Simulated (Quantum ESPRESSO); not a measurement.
# ErN: which magnetic order is lowest, part 2 of 2

Wanted: the moments of ErN and the energy of each order that was tried.

Quantum ESPRESSO 7.5; PBE; plane waves with SSSP 1.3 efficiency PBE potentials, no spin-orbit coupling.

So far, absolute magnetization (μB): step 2 (start 1: ferro +) 2.96.

The database entry behind the starting cell differs from later determinations by our own check (about 0.15 % long), so it need not match the best structure at ambient conditions.

### 4. Run 3, typed as antiferro q=(0,0,1/2) +−

This order needs a doubled cell of 4 atoms.

Input file pw.in:

```
&CONTROL
  calculation = 'scf'
  prefix = 'pwscf'
  outdir = './tmp'
  pseudo_dir = './pseudo'
  disk_io = 'nowf'
/
&SYSTEM
  ibrav = 0
  nat = 4
  ntyp = 3
  ecutwfc = 60
  ecutrho = 480
  nbnd = 36
  occupations = 'smearing'
  smearing = 'fd'
  degauss = 0.00999582
  nspin = 2
  starting_magnetization(1) = 0.1364
  starting_magnetization(2) = -0.1364
  starting_magnetization(3) = 0
/
&ELECTRONS
  conv_thr = 8d-09
  electron_maxstep = 150
  mixing_beta = 0.3
/
ATOMIC_SPECIES
Er1   167.2590 Er.paw.z_22.atompaw.wentzcovitch.v1.2.upf
Er2   167.2590 Er.paw.z_22.atompaw.wentzcovitch.v1.2.upf
N      14.0070 N.pbe-n-radius_5.UPF
CELL_PARAMETERS angstrom
   0.0000000000    2.4240500000    2.4240500000
   2.4240500000    0.0000000000    2.4240500000
   4.8481000000    4.8481000000    0.0000000000
ATOMIC_POSITIONS crystal
Er1     0.0000000000    0.0000000000    0.0000000000
Er2     0.0000000000    0.0000000000    0.5000000000
N       0.5000000000    0.5000000000    0.2500000000
N       0.5000000000    0.5000000000    0.7500000000
K_POINTS automatic
8 8 4 0 0 0
```

Launch:

```sh
> OMP_NUM_THREADS=1 mpirun -n 2 pw.x -nk 2 -in pw.in > pw.out
```

The log of the run:

```text
     [... lines left out ...]
Program PWSCF v.7.5 starts
     [... lines left out ...]
     number of atoms/cell      =            4
     [... lines left out ...]
     number of electrons       =        54.00
     number of Kohn-Sham states=           36
     kinetic-energy cutoff     =      60.0000  Ry
     charge density cutoff     =     480.0000  Ry
     scf convergence threshold =      8.0E-09
     [... lines left out ...]
     12 Sym. Ops., with inversion, found
     [... lines left out ...]
     number of k points=    35  Fermi-Dirac smearing, width (Ry)=  0.0100
     [... lines left out ...]
     iteration # 73     ecut=    60.00 Ry     beta= 0.30
     [... lines left out ...]
     Magnetic moment per site  (integrated on atomic sphere of radius R)
     atom   1 (R=0.292)  charge= 18.6459  magn=  2.7435
     atom   2 (R=0.292)  charge= 18.6459  magn= -2.7434
     atom   3 (R=0.292)  charge=  5.2018  magn= -0.0000
     atom   4 (R=0.292)  charge=  5.2018  magn= -0.0000
     [... lines left out ...]
     the Fermi energy is    15.8499 ev
!    total energy              =   -1812.60115145 Ry
     estimated scf accuracy    <          5.0E-09 Ry
     smearing contrib. (-TS)   =      -0.08054395 Ry
     [... lines left out ...]
     total magnetization       =     0.00 Bohr mag/cell
     absolute magnetization    =     5.55 Bohr mag/cell
     convergence has been achieved in  73 iterations
```

The job ended after 9.6 min (2 MPI ranks of Intel Xeon at 2.60GHz (Ice Lake), shared host; peak memory 0.97 GiB).

Spin moment in the atom's sphere by atom:

| atom | spin moment in the atom's sphere (μB) |
| --- | --- |
| Er1 | 2.74 |
| Er2 | -2.74 |
| N3 | 0.00 |
| N4 | 0.00 |

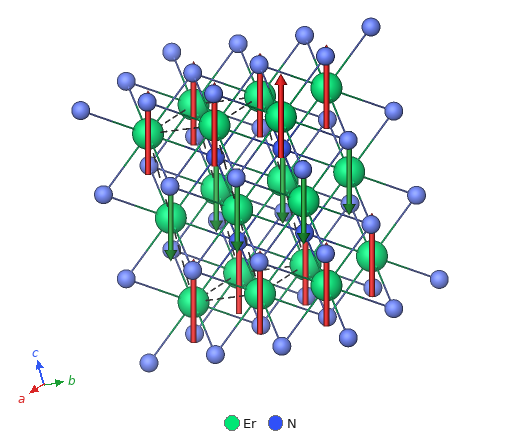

Spin moment in the atom's sphere as arrows, the longest 2.74 μB. Up and down stand for the sign. Arrows give size and sign along the axis of quantisation, drawn up and down the page. The two directions have two colours. 1×2×1 cells are drawn. Some periodic images of atoms are drawn too.

This step gave:

| Property | Result |
| --- | --- |
| smearing term TS | 1.096 eV |
| magnetization | 0 μB |
| absolute magnetization | 5.549 μB |
| final state | antiferromagnetic |

### 5. Run 4, typed as no spin polarisation

Input file pw.in:

```
&CONTROL
  calculation = 'scf'
  prefix = 'pwscf'
  outdir = './tmp'
  pseudo_dir = './pseudo'
  disk_io = 'nowf'
/
&SYSTEM
  ibrav = 0
  nat = 2
  ntyp = 2
  ecutwfc = 60
  ecutrho = 480
  nbnd = 20
  occupations = 'smearing'
  smearing = 'fd'
  degauss = 0.00999582
/
&ELECTRONS
  conv_thr = 4d-09
  electron_maxstep = 150
  mixing_beta = 0.3
/
ATOMIC_SPECIES
Er    167.2590 Er.paw.z_22.atompaw.wentzcovitch.v1.2.upf
N      14.0070 N.pbe-n-radius_5.UPF
CELL_PARAMETERS angstrom
   0.0000000000    2.4240500000    2.4240500000
   2.4240500000    0.0000000000    2.4240500000
   2.4240500000    2.4240500000    0.0000000000
ATOMIC_POSITIONS crystal
Er      0.0000000000    0.0000000000    0.0000000000
N       0.5000000000    0.5000000000    0.5000000000
K_POINTS automatic
8 8 8 0 0 0
```

The log of the run:

```text
     [... lines left out ...]
Program PWSCF v.7.5 starts
     [... lines left out ...]
     number of atoms/cell      =            2
     [... lines left out ...]
     number of electrons       =        27.00
     number of Kohn-Sham states=           20
     kinetic-energy cutoff     =      60.0000  Ry
     charge density cutoff     =     480.0000  Ry
     scf convergence threshold =      4.0E-09
     [... lines left out ...]
     48 Sym. Ops., with inversion, found
     [... lines left out ...]
     number of k points=    29  Fermi-Dirac smearing, width (Ry)=  0.0100
     [... lines left out ...]
     iteration # 16     ecut=    60.00 Ry     beta= 0.30
     [... lines left out ...]
     the Fermi energy is    15.5768 ev
!    total energy              =    -906.22814800 Ry
     estimated scf accuracy    <          3.7E-09 Ry
     smearing contrib. (-TS)   =      -0.05373616 Ry
     [... lines left out ...]
     convergence has been achieved in  16 iterations
```

Run time: 25 s. Hardware: 2 MPI ranks; peak memory 0.23 GiB.

Numbers from this step:

```
smearing term TS : 0.7311 eV
final state      : non-magnetic (no spin polarisation)
```

### 6. The states side by side

An order is kept where moments of 0.15 μB or more survive with the typed signs; meshes match where a doubled cell samples the same k points as the first cell.

Orders:

| start | final state | typed order kept | energy over the lowest (meV a seeded atom) | largest site moment (μB) | net moment (μB a cell of the first run) | mesh matched | CPU time (s) |
| --- | --- | --- | --- | --- | --- | --- | --- |
| ferro + | ferromagnetic | yes | 0 | 2.786 | 2.957 | yes | 94.22 |
| antiferro q=(0,1/2,1/2) +- | antiferromagnetic | yes | 8.079 | 2.753 | 0 | yes | 2012 |
| antiferro q=(0,0,1/2) +- | antiferromagnetic | yes | 0.6416 | 2.743 | 0 | yes | 1152 |
| no spin polarisation | non-magnetic | - | 986.1 | 0 | 0 | yes | 50.57 |

### 7. The lowest state again, with its states saved

Input file pw.in:

```
&CONTROL
  calculation = 'scf'
  prefix = 'pwscf'
  outdir = './tmp'
  pseudo_dir = './pseudo'
  disk_io = 'low'
/
&SYSTEM
  ibrav = 0
  celldm(1) = 8
  nat = 2
  ntyp = 2
  ecutwfc = 60
  ecutrho = 480
  nbnd = 26
  occupations = 'smearing'
  smearing = 'fd'
  degauss = 0.00999582
  nspin = 2
  starting_magnetization(1) = 0.1364
  starting_magnetization(2) = 0
/
&ELECTRONS
  conv_thr = 4d-09
  electron_maxstep = 150
  mixing_beta = 0.3
/
ATOMIC_SPECIES
Er    167.2590 Er.paw.z_22.atompaw.wentzcovitch.v1.2.upf
N      14.0070 N.pbe-n-radius_5.UPF
CELL_PARAMETERS alat
   0.0000000000000    0.5725988265499    0.5725988265499
   0.5725988265499    0.0000000000000    0.5725988265499
   0.5725988265499    0.5725988265499    0.0000000000000
ATOMIC_POSITIONS crystal
Er      0.0000000000    0.0000000000    0.0000000000
N       0.5000000000    0.5000000000    0.5000000000
K_POINTS automatic
8 8 8 0 0 0
```

The log of the run:

```text
     [... lines left out ...]
Program PWSCF v.7.5 starts
     [... lines left out ...]
     number of atoms/cell      =            2
     [... lines left out ...]
     number of electrons       =        27.00
     number of Kohn-Sham states=           26
     kinetic-energy cutoff     =      60.0000  Ry
     charge density cutoff     =     480.0000  Ry
     scf convergence threshold =      4.0E-09
     [... lines left out ...]
     48 Sym. Ops., with inversion, found
     [... lines left out ...]
     number of k points=    29  Fermi-Dirac smearing, width (Ry)=  0.0100
     [... lines left out ...]
     iteration # 16     ecut=    60.00 Ry     beta= 0.30
     [... lines left out ...]
     Magnetic moment per site  (integrated on atomic sphere of radius R)
     atom   1 (R=0.236)  charge= 18.6402  magn=  2.7859
     atom   2 (R=0.236)  charge=  5.2053  magn=  0.1412
     [... lines left out ...]
     the Fermi energy is    15.7757 ev
!    total energy              =    -906.30062288 Ry
     estimated scf accuracy    <          1.3E-09 Ry
     smearing contrib. (-TS)   =      -0.03966088 Ry
     [... lines left out ...]
     total magnetization       =     2.96 Bohr mag/cell
     absolute magnetization    =     2.96 Bohr mag/cell
     convergence has been achieved in  16 iterations
```

Wall time 47 s (2 MPI ranks); peak memory 0.51 GiB.

Read from the output:

* smearing term TS: 0.5396 eV
* magnetization: 2.957 μB
* absolute magnetization: 2.961 μB
* final state: ferromagnetic
* largest moment: 2.786 μB

### 8. Löwdin moments

projwfc.x projects the saved states on orthogonalised atomic orbitals of the pseudopotential files.

The log of the run:

```text
[banner, memory and clock lines left out]
Program PROJWFC v.7.5 starts

     [... lines left out ...]
     file Er.paw.z_22.atompaw.wentzcovitch.v1.2.upf: wavefunction(s)  6S 0P 5D 0D 4F 0F renormalized

     IMPORTANT: XC functional enforced from input :
     Exchange-correlation= PBE
                           (   1   4   3   4   0   0   0)
     Any further DFT definition will be discarded
     Please, verify this is what you really want

     G-vector sticks info

     Gaussian broadening (read from input): ngauss,degauss=   0    0.010000

     Calling projwave ....

  Problem Sizes
  natomwfc =           36
  nbnd     =           26
  nkstot   =           58
  npwx     =         1540
  nkb      =           40

     Atomic states used for projection
     (read from pseudopotential files):

     state #   1: atom   1 (Er ), wfc  1 (l=0 m= 1)
     state #   2: atom   1 (Er ), wfc  2 (l=0 m= 1)
     state #   3: atom   1 (Er ), wfc  3 (l=1 m= 1)
     state #   4: atom   1 (Er ), wfc  3 (l=1 m= 2)
     state #   5: atom   1 (Er ), wfc  3 (l=1 m= 3)
     state #   6: atom   1 (Er ), wfc  4 (l=1 m= 1)
     state #   7: atom   1 (Er ), wfc  4 (l=1 m= 2)
     state #   8: atom   1 (Er ), wfc  4 (l=1 m= 3)
     state #   9: atom   1 (Er ), wfc  5 (l=2 m= 1)
     state #  10: atom   1 (Er ), wfc  5 (l=2 m= 2)
     state #  11: atom   1 (Er ), wfc  5 (l=2 m= 3)
     state #  12: atom   1 (Er ), wfc  5 (l=2 m= 4)
     state #  13: atom   1 (Er ), wfc  5 (l=2 m= 5)
     state #  14: atom   1 (Er ), wfc  6 (l=2 m= 1)
[...]
state #  21: atom   1 (Er ), wfc  7 (l=3 m= 3)
     state #  22: atom   1 (Er ), wfc  7 (l=3 m= 4)
     state #  23: atom   1 (Er ), wfc  7 (l=3 m= 5)
     state #  24: atom   1 (Er ), wfc  7 (l=3 m= 6)
     state #  25: atom   1 (Er ), wfc  7 (l=3 m= 7)
     state #  26: atom   1 (Er ), wfc  8 (l=3 m= 1)
     state #  27: atom   1 (Er ), wfc  8 (l=3 m= 2)
     state #  28: atom   1 (Er ), wfc  8 (l=3 m= 3)
     state #  29: atom   1 (Er ), wfc  8 (l=3 m= 4)
     state #  30: atom   1 (Er ), wfc  8 (l=3 m= 5)
     state #  31: atom   1 (Er ), wfc  8 (l=3 m= 6)
     state #  32: atom   1 (Er ), wfc  8 (l=3 m= 7)
     state #  33: atom   2 (N  ), wfc  1 (l=0 m= 1)
     state #  34: atom   2 (N  ), wfc  2 (l=1 m= 1)
     state #  35: atom   2 (N  ), wfc  2 (l=1 m= 2)
     state #  36: atom   2 (N  ), wfc  2 (l=1 m= 3)

 [... projections of the bands left out ...]

Lowdin Charges:

     Atom #   1: total charge =  21.7884, s =  2.2193, p =  5.6794, d =  2.2786, f = 11.6111
                 spin up      =  12.2702, s =  1.1097,
                 spin up      =  12.2702, p =  2.8545, pz=  0.9515, px=  0.9515, py=  0.9515,
                 spin up      =  12.2702, d =  1.1727, dz2=  0.2906, dxz=  0.1972, dyz=  0.1972, dx2-y2=  0.2906, dxy=  0.1972,
                 spin up      =  12.2702, f =  7.1332, fz3=  1.0073, fxz2=  1.0248, fyz2=  1.0248, fzx2-zy2=  1.0353, fxyz=  1.0053, fx3-3xy2=  1.0178, f3yx2-y3=  1.0178,
                 spin down    =   9.5182, s =  1.1095,
                 spin down    =   9.5182, p =  2.8249, pz=  0.9416, px=  0.9416, py=  0.9416,
                 spin down    =   9.5182, d =  1.1059, dz2=  0.2710, dxz=  0.1880, dyz=  0.1880, dx2-y2=  0.2710, dxy=  0.1880,
                 spin down    =   9.5182, f =  4.4779, fz3=  0.5846, fxz2=  0.6277, fyz2=  0.6277, fzx2-zy2=  0.6535, fxyz=  0.7635, fx3-3xy2=  0.6104, f3yx2-y3=  0.6104,
                 polarization =   2.7520, s =  0.0002, p =  0.0296, d =  0.0669, f =  2.6553
     Atom #   2: total charge =   5.1958, s =  1.3703, p =  3.8255, d =  0.0000, f =  0.0000
                 spin up      =   2.7010, s =  0.6882,
                 spin up      =   2.7010, p =  2.0127, pz=  0.6709, px=  0.6709, py=  0.6709,
                 spin up      =   2.7010, d =  0.0000, dz2=  0.0000, dxz=  0.0000, dyz=  0.0000, dx2-y2=  0.0000, dxy=  0.0000,
                 spin up      =   2.7010, f =  0.0000, fz3=  0.0000, fxz2=  0.0000, fyz2=  0.0000, fzx2-zy2=  0.0000, fxyz=  0.0000, fx3-3xy2=  0.0000, f3yx2-y3=  0.0000,
                 spin down    =   2.4948, s =  0.6820,
                 spin down    =   2.4948, p =  1.8127, pz=  0.6042, px=  0.6042, py=  0.6042,
                 spin down    =   2.4948, d =  0.0000, dz2=  0.0000, dxz=  0.0000, dyz=  0.0000, dx2-y2=  0.0000, dxy=  0.0000,
                 spin down    =   2.4948, f =  0.0000, fz3=  0.0000, fxz2=  0.0000, fyz2=  0.0000, fzx2-zy2=  0.0000, fxyz=  0.0000, fx3-3xy2=  0.0000, f3yx2-y3=  0.0000,
                 polarization =   0.2062, s =  0.0062, p =  0.2000, d =  0.0000, f =  0.0000
     Spilling Parameter:   0.0006
```

Elapsed: 3.6 s, on 2 MPI ranks; peak memory 0.2 GiB; 7.1 s of CPU time.

| atom | moment in the sphere (μB) | Löwdin moment (μB) | Löwdin charge (e) |
| --- | --- | --- | --- |
| Er1 | 2.786 | 2.752 | 21.788 |
| N2 | 0.141 | 0.206 | 5.196 |

### 9. Outcome

```json
{
 "lowest state found": "ferromagnetic (from ferro +)",
 "largest site moment": "2.79 μB",
 "next state with moments": "antiferromagnetic, 0.642 meV a seeded atom higher",
 "state without moments": "986 meV a seeded atom higher"
}
```

What this shows: The two lowest states lie so close that the mesh, the smearing, the functional or spin–orbit coupling could swap them. Forming the moments gains more than four times the spread of the orders, as local moments do. The smearing terms TS of the orders run from 540 to 555 meV a seeded atom, so the differences would change at a smaller width: an order with a larger TS is lowered more by the smearing. The largest moment reads 2.79 μB in the sphere and 2.75 μB by Löwdin projection; a site moment hangs on how space is shared out. Only these 4 starts were compared; other wavevectors, canted and longer-period orders were not. Open 4f shells have many stationary orbital fillings, so the state need not be the lowest, and spin-only moments miss the orbital part. Without a U the 4f states are treated as itinerant, which they seldom are. Energies are free energies at an electronic temperature of 1580 K, which lowers moments and differences where the moments are itinerant.

[Logs and program files are shortened in this print: banners, set-up blocks, solver, clock and traceback lines can be left out without a mark of their own.]

[Logs are printed without paths, hosts, clocks, repeated set-up lines and the standing remarks that a program may print on its own settings, such as how far it seeks lower states.]

[Hosts, paths, dates, database ids (printed as entryN), source tags and the programs' standing remarks are cut or masked in the printed files.]

[Where a cell is said to come from a database of computed structures, the database is the Materials Project.]
